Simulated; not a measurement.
# V_Rb (−1) in a 36-atom cell of Rb2SiF6 (Fm-3m), part 2 of 2

Wanted: the geometry of V_Rb at charge −1 in Rb2SiF6 (Fm-3m), and the states that it brings. We take a cell of 36 host atoms with 1 Rb taken out.

Plane-wave PAW DFT, PBEsol; relaxation and single points of a defect supercell at fixed charge in a uniform background.

So far: The starting structure; Relaxing the atoms, PBEsol.

### 3. Single point

Level of this step: plane-wave PAW DFT, PBEsol; single point of a charged defect supercell on the structure relaxed with PBEsol; PAW set soft_1.

This run also reports how far each state near the gap is spread.

Input file qm1.point/input.yaml:

```yaml
crystal:
  checkpoint: "../qm1.relax.run"
  host: checkpoint
total_charge: -1
basis:
  ecutwfc: 420
  xc_grid: 2
hamiltonian:
  xc: pbesol
  pseudopotentials: { kind: paw, paw: { folder: soft_1 }, xc_functional: pbe }
kpoints:
  mp_grid: { grid: [1, 1, 1] }
scf:
  occupations: { method: fermi_dirac, width: 0.01 }
  max_iter: 60
output:
  forces: true
  eigenvalues: true
  charged_corrections:
    epsilon: 1.95
    static_epsilon: 5.55
    defect_position: [0.75, 0.25, 0.25]
  eigenstates: { localisation: true }
  populations: true
  band_densities: [{ bands: [v1, v1] }, { bands: [c1, c1] }]
  write_density: true
  write_potential: true
  volumetric_format: npy
checkpoint:
  read: "../qm1.relax.run"
  write: "../qm1.point.run"
  compress: false
  write_wavefunctions: false
  write_every: 100000
```

Command:

```bash
dft run input.yaml --threads 4 --pin off --max-ram 15073MiB --backend cpu --events-out ev --progress --plain --runs-dir out
```

Numbers of over 12 decimals in the logs are rounded to 6 here.

The program printed:

```text
[...]
crystal.checkpoint: the structure is that of <dir>, a `relax` run, at its step 5: its result, under pbesol at a charge of -1 e; 35 atoms read, 0 with a starting moment; crystal.structure_sha256 for this input is
[...]
Crystal: 35 atoms, lattice volume = 596.789 Å³
Basis set: ecut = 420 eV, 11633 PW (Γ), exchange–correlation on 120×120×120 points (8 copies of the dense FFT grid, shifted against one another)
Bands: 159, of which v1, the nominal top of the filled ones, is band 124 counted from 1 (123 counted from 0)
Symmetry: 1 space group operations
[...]
k-points: 1
[...]
SCF iter   3: F=-44256.463527 eV  HF=-44256.463527 eV  |F-HF|=3.73e-9  |Δ(HF+E_count)|=   8.95e-9  Δρ=1.36e-6  dr2=6.58e-9  ethr=1.69e-11  ⟨swp⟩=6.0  Hψ=960  notcnv=0
SCF 1 converged in 3 iterations: F = -44256.463527 eV  dr2 = 6.58e-9
[...]
WARN: The input density's exchange-correlation potential varies sharply where the density is thin. Do not read a vacuum level from v_tot or v_xc, or from such a field of the output density. [...]
SCF converged after 3 iterations
Free energy (F): -44256.463527 eV
[...]
Internal energy: -44256.463527 eV  (E = F + TS)
E sigma→0 (E₀):  -44256.463527 eV
Fermi energy:    3.817930 eV
[...]
--- Forces (eV/Å), atoms counted from 1 ---
  atom   1  Rb    -0.00000348    -0.00002957    -0.00101554
  atom   2  Rb    -0.00031027     0.00059677    -0.00030866
  [... 9 atoms left out ...]
  atom  12  F      0.00119683     0.00019728    -0.00111871
  [... 1 atom left out ...]
  atom  14  F     -0.00053991     0.00197511     0.00066728
  [... 1 atom left out ...]
  atom  16  F      0.00038005    -0.00014861    -0.00160332
  [... 5 atoms left out ...]
  atom  22  F     -0.00096212    -0.00015261     0.00108998
  [... 1 atom left out ...]
  atom  24  F     -0.00011840    -0.00064722    -0.00017520
  [... 1 atom left out ...]
  atom  26  F      0.00036480    -0.00180598     0.00148361
  [... 3 atoms left out ...]
  atom  30  F      0.00046579     0.00030738     0.00064162
  atom  31  F      0.00111462     0.00012264     0.00080710
  [... 2 atoms left out ...]
  atom  34  F     -0.00050637    -0.00060144    -0.00077193
  atom  35  F     -0.00239733     0.00093724    -0.00059616
  max |Σ_I F_I| component: 1.52e-5 eV/Å
--- Charged-cell corrections in eV (Makov–Payne, q = -1.000 e, ε = 1.950 of the electrons, 5.550 with the ions) ---
[...]
E_corr1          = +1.244281  (monopole, q²α_M/2εL)
  F Makov-Payne    = n/a  (the rows are of the electrons' constant alone; dft place-levels tells what screens the charge)
[...]
--- Band table (eV) ---
[...]
--- Löwdin populations: 35 sites ---
  site symbol       q [e]
     0     Rb      8.1119
     1     Rb      8.1119
  [... 9 atoms left out ...]
    11      F      7.5285
  [... 1 atom left out ...]
    13      F      7.5284
  [... 1 atom left out ...]
    15      F      7.5284
  [... 5 atoms left out ...]
    21      F      7.5284
  [... 1 atom left out ...]
    23      F      7.5285
  [... 1 atom left out ...]
    25      F      7.5284
  [... 3 atoms left out ...]
    29      F      7.5285
    30      F      7.5284
  [... 2 atoms left out ...]
    33      F      7.5285
    34      F      7.5284
  spilling = 0.006426 (of n_electrons = 248.000000)
--- Band densities, each state counted as filled ---
  window                                       electrons  max residual (eV)  cut levels
  bands: [v1, v1]                               2.000000             3.3e-9           1
  bands: [c1, c1]                               2.000000             6.8e-5           0
```

Wall time 2.5 s (4 threads of Arm Neoverse V2, shared host); peak memory 0.59 GiB; 8.2 s of CPU time.

States next to the filling edge at the first k-point, on the run's own zero (eigenstates.tsv). The participation number counts the atoms that a state is spread over, of 35; bands count from 0.

| spin | band | energy (eV) | occupation | participation | largest share on | share |
| --- | --- | --- | --- | --- | --- | --- |
| both | 118 | 0.146 | 2.00 | 24.4 | F35 | 0.04 |
| both | 119 | 0.183 | 2.00 | 21.3 | F21 | 0.06 |
| both | 120 | 0.183 | 2.00 | 21.3 | F35 | 0.07 |
| both | 121 | 0.188 | 2.00 | 20.3 | F19 | 0.07 |
| both | 122 | 0.189 | 2.00 | 20.8 | F22 | 0.08 |
| both | 123 | 0.189 | 2.00 | 19.3 | F34 | 0.09 |
| both | 124 | 7.433 | 0.00 | 33.7 | F16 | 0.03 |
| both | 125 | 9.756 | 0.00 | 23.1 | Rb4 | 0.10 |
| both | 126 | 9.757 | 0.00 | 23.2 | Rb6 | 0.10 |
| both | 127 | 9.861 | 0.00 | 29.0 | Rb5 | 0.06 |
| both | 128 | 10.041 | 0.00 | 28.7 | F29 | 0.06 |

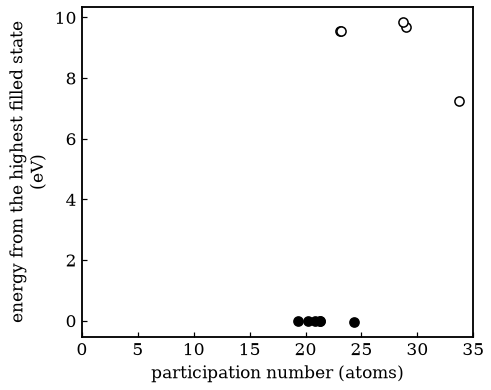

States next to the filling edge at the first k-point: energy against spread. Filled marks are occupied, open marks empty.

Under PBEsol at the zone centre alone, the highest filled state is spread over 19 of 35 atoms, and the lowest empty one, 7.24 eV above it, is spread over 34 of 35 atoms.

Löwdin populations of the atoms near the centre, and their excess over far atoms of the same element, which can also hold differences between inequivalent host sites (the log counts sites from 0):

| atom | distance from the centre (Å) | electrons | excess |
| --- | --- | --- | --- |
| F16 | 3.10 | 7.528 | -0.015 |
| F35 | 3.10 | 7.528 | -0.015 |
| F22 | 3.10 | 7.528 | -0.015 |
| F30 | 3.10 | 7.528 | -0.015 |
| F24 | 3.10 | 7.529 | -0.015 |
| F26 | 3.10 | 7.528 | -0.015 |
| F34 | 3.10 | 7.528 | -0.015 |
| F14 | 3.10 | 7.528 | -0.015 |

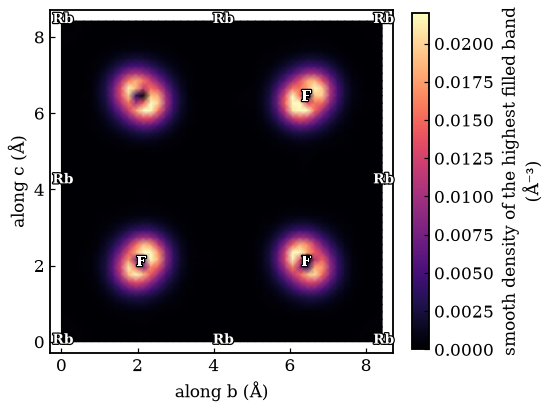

Smooth density of the highest filled band in the bc plane at fractional x = 0.750, through the centre, with atoms of Rb and F within 0.45 Å of it.

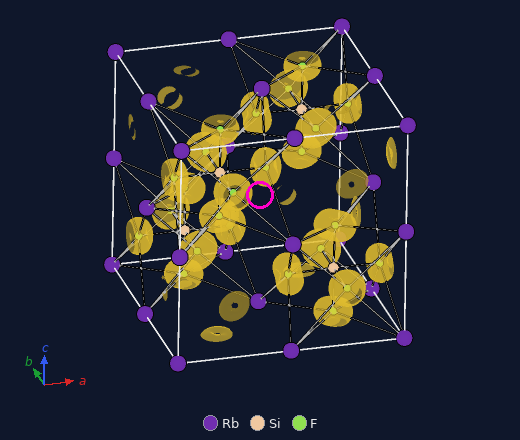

Surface of smooth density of the highest filled band = 0.017 Å⁻³, which holds about 70 % of the integral of its size. A ring marks the centre wherever it is empty. Bonds to atoms that aren't drawn are left out.

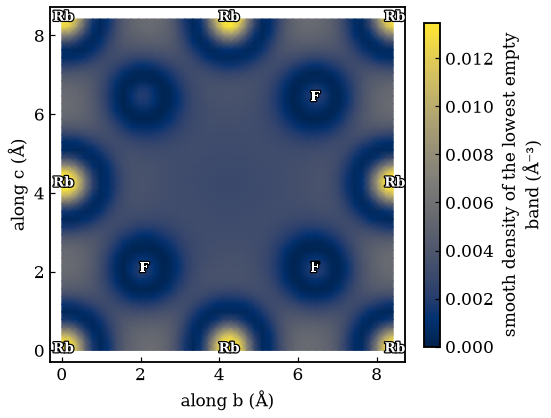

Smooth density of the lowest empty band in the bc plane at fractional x = 0.750, through the centre, with atoms of Rb and F within 0.45 Å of it.

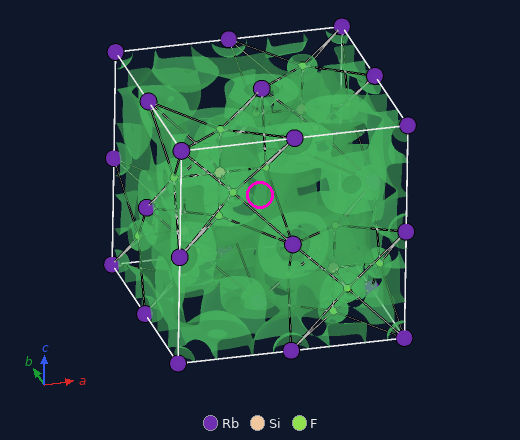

Surface of smooth density of the lowest empty band = 0.0033 Å⁻³, which holds about 70 % of the integral of its size. A ring marks the centre wherever it is empty. Bonds to atoms that aren't drawn are left out.

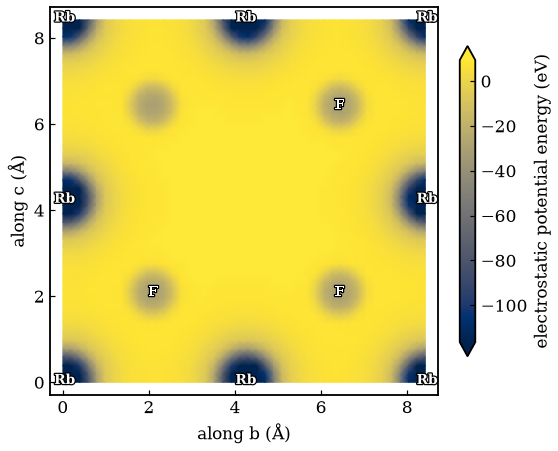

Electrostatic potential energy in the bc plane at fractional x = 0.750, through the centre, with atoms of Rb and F within 0.45 Å of it. With pseudopotentials it is smooth inside the atoms' cores, unlike the true potential.

### 4. A series in k-mesh

Input file qm1.s0/input.yaml:

```yaml
crystal:
  checkpoint: "../qm1.relax.run"
  host: checkpoint
total_charge: -1
basis:
  ecutwfc: 420
  xc_grid: 2
hamiltonian:
  xc: pbesol
  pseudopotentials: { kind: paw, paw: { folder: soft_1 }, xc_functional: pbe }
kpoints:
  mp_grid: { grid: [1, 1, 1], shift: [0.25, 0.25, 0.25] }
scf:
  occupations: { method: fermi_dirac, width: 0.01 }
  max_iter: 60
output:
  forces: true
  eigenvalues: true
  charged_corrections:
    epsilon: 1.95
    static_epsilon: 5.55
    defect_position: [0.75, 0.25, 0.25]
checkpoint:
  read: "../qm1.relax.run"
  write: "../qm1.s0.run"
  compress: false
  write_wavefunctions: false
  write_every: 100000
```

Single points on the same structure, on Arm Neoverse V2, shared host:

| setting | threads | energy less the last (eV) | largest force (eV/Å) | SCF cycles | time | peak memory (GiB) |
| --- | --- | --- | --- | --- | --- | --- |
| 1x1x1 quarter point | 4 | 0.0011 | 0.009 | 5 | 4.8 s | 0.8 |
| 1x1x1 zone corner | 4 | 0.0312 | 0.005 | 5 | 2.6 s | 0.76 |
| 2x2x2 Gamma | 4 | 0.0023 | 0.009 | 5 | 14 s | 2.1 |
| 2x2x2 shifted | 4 | 0.0011 | 0.009 | 5 | 15 s | 1.9 |
| 3x3x3 Gamma | 4 | 0.0000 | 0.009 | 5 | 51 s | 2.4 |

From the caveats of place-levels on the PBEsol run of this state at the zone centre alone, each cut to its opening words:

- charge −1: it parts from the run at its places by a charge that spreads by about 3.8 Å along one vector (1.5 Å or more is wide), by its potential at epsilon 1.95, taken [...]
- charge −1: its only k-point is the zone centre, where a defect's energies can be off by tenths of an eV or more
- charge −1: its alignment with the host at atomic sites is doubtful: the mean over the far sites moves by -0.2797 eV from their farther parts to their nearer, more than [...]

### 5. Summary of results

```yaml
charge: −1
total_moment: none, the run has no spin polarisation
energy_gained_in_the_first_finished_relaxation_of_this_state_as_set_up: 0.98 eV, from the randomly displaced start
largest_displacement_from_the_ideal_sites: 0.11 Å
atoms_nearest_to_the_centre: F 3.10, F 3.10, F 3.10, F 3.10, F 3.10, F 3.10, F 3.10, F 3.10, F 3.10, F 3.10, F 3.10, F 3.11 Å
highest_filled_state_at_the_first_k_point: spread over 19 of 35 atoms
lowest_empty_state_at_the_first_k_point: 7.24 eV above it, spread over 34 of 35 atoms
```

**Reading.** At charge −1 the cell relaxes by 0.98 eV from its start (a figure that depends in part on that start) in its first finished relaxation; after the last one (PBEsol) atoms stand up to 0.11 Å from the ideal sites; at the first k-point the highest filled state is spread over 19 of 35 atoms and the lowest empty one lies 7.24 eV above it. place-levels (PBEsol) holds charge −1 at 0 μB, and puts (0/−1) at 0.34 eV above the valence top, with a gap of 7.26 eV. The energy fell by 0.979 eV from the randomly displaced start; against the sites as typed, F19 ends farthest off, by 0.11 Å, once the mean shift is taken out. Against a neutral run at the same places, place-levels reads the difference in charge as wide (3.78 Å where it is widest against the cell, wide from 1.46 Å); the carrier so read can be that of either run. Keep in mind: sampling at the zone centre alone can move energies of charged and open-shell states by tenths of an eV or more in cells of this size; the images are only 8.4 Å apart; PBEsol makes the gap too small and tends to spread out bound carriers.

[Logs are printed without paths, hosts, clocks, repeated set-up lines and the standing remarks that a program may print on its own settings, such as how far it seeks lower states.]

[Hosts, paths, dates, database ids (printed as entryN), source tags and the programs' standing remarks are cut or masked in the printed files.]

[A defect's name tells the site on which it was built; relaxed atoms can leave that site.]

[For some hosts the program warned that the k-mesh of the response run may be too coarse for force constants and the static dielectric constant; such warnings are not shown here.]
